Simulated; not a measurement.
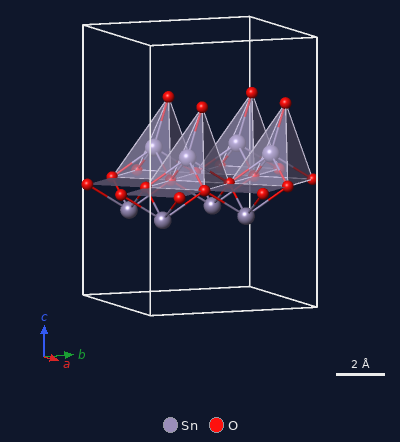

Figure 1. The input geometry (polyhedral view of the 2 × 2 repeat of the cell, with the vacuum cut short, seen slightly off an axis; polyhedra are completed across the faces of the cell).

## Single-point calculation of Sn$_{2}$O$_{3}$ (part 1 of 3)

Sn$_{2}$O$_{3}$ (slab, 5 atoms in the cell), computed with DFT PBE+D3(BJ), scalar-relativistic, plane waves, PAW, PAW set soft_1, spin-polarised.

The structure derives from a Materials Project entry. Figures and captions count atoms from 1; the log counts them from 0 in places.

Input
```yaml
crystal:
  lattice:
    - [3.8201631401, 0.0, 0.0]
    - [0.0, 3.8201631401, 0.0]
    - [0.0, 0.0, 19.3630412483]
  atoms:
    - { symbol: Sn, position: [0.75, 0.25, 0.2065791189] }
    - { symbol: O, position: [0.25, 0.25, 0.2675984913] }
    - { symbol: O, position: [0.75, 0.75, 0.2675984913] }
    - { symbol: Sn, position: [0.25, 0.75, 0.3286178636] }
    - { symbol: O, position: [0.375, 0.875, 0.442236379], spin: 2.0 }
basis:
  ecutwfc: 420
kpoints:
  mp_grid: { grid: [7, 7, 1] }
hamiltonian:
  xc: pbe
  pseudopotentials: { kind: paw, paw: { folder: soft_1 } }
  dispersion: d3bj
scf:
  occupations: { method: gaussian, width: 0.05 }
output:
  forces: true
  eigenvalues: true
  populations: true
  write_density: true
  write_potential: true
  elf: true
  volumetric_format: npy
magnetization:
  spin_polarized: true
efield:
  axis: 3
  dipole_correction: true
  ramp_width: 0.04
```

Launched with:
```bash
dft run input.yaml --threads 1 --pin off --max-ram 3072MiB --backend cpu --events-out ev --progress --plain --runs-dir out
```

The program's output
```
Engine: dft, x86_64-unknown-linux-gnu
Pseudopotentials: kind: paw
Pseudopotential: Sn, paw, valence charge 14, recommended cutoff 420 eV (normal), [file]
Pseudopotential: O, paw, valence charge 6, recommended cutoff 420 eV (normal), [file]
Functional definition: PBE
  parameter kappa = 0.804
  parameter beta = 0.06672455060314922
  exchange = pbe_x(kappa = kappa, mu = beta*pi^2/3)
  correlation = pbe_c(beta = beta)
Crystal: 5 atoms, lattice volume = 282.577 Å³
Basis set: ecut = 420 eV, 5545 PW (Γ), exchange–correlation on 54×54×270 points (8 copies of the dense FFT grid, shifted against one another)
Bands: 29, of which v1, the nominal top of the filled ones, is band 23 counted from 1 (22 counted from 0)
Symmetry: 2 space group operations
k-points: 16 of 49 (time reversal used)
Non-local potential: Sn, projectors of the file, l = 0: 2, l = 1: 2, l = 2: 2, l = 3: 1
Non-local potential: O, projectors of the file, l = 0: 2, l = 1: 2, l = 2: 1
PAW form: soft (Blöchl's): semilocal exchange-correlation on the pseudo side does not see the compensation charge
PAW one-centre angular grid: Sn, 590 points (default); XC on 64 Gauss nodes
PAW one-centre angular grid: O, 110 points (default); XC on 64 Gauss nodes
Initial density: superposition of atomic densities (neutral atoms: chi_scale 0, normalization atom)
Starting moments: Σ|m| = 2 μB on 1 of 5 sites
Initial wavefunctions: pseudopotential atomic-orbital guess
Functional: x = pbe(κ = 0.804, μ = 0.2195149727645171), c = pbe(β = 0.06672455060314922)
```

Run time: the PBE+D3(BJ) single point behind this (5 atoms in its input) needed 58 s on one thread of Intel Xeon Platinum 8488C (Sapphire Rapids), with a peak memory of 0.58 GiB. The host was shared, so the time is rough. The program was a development build.
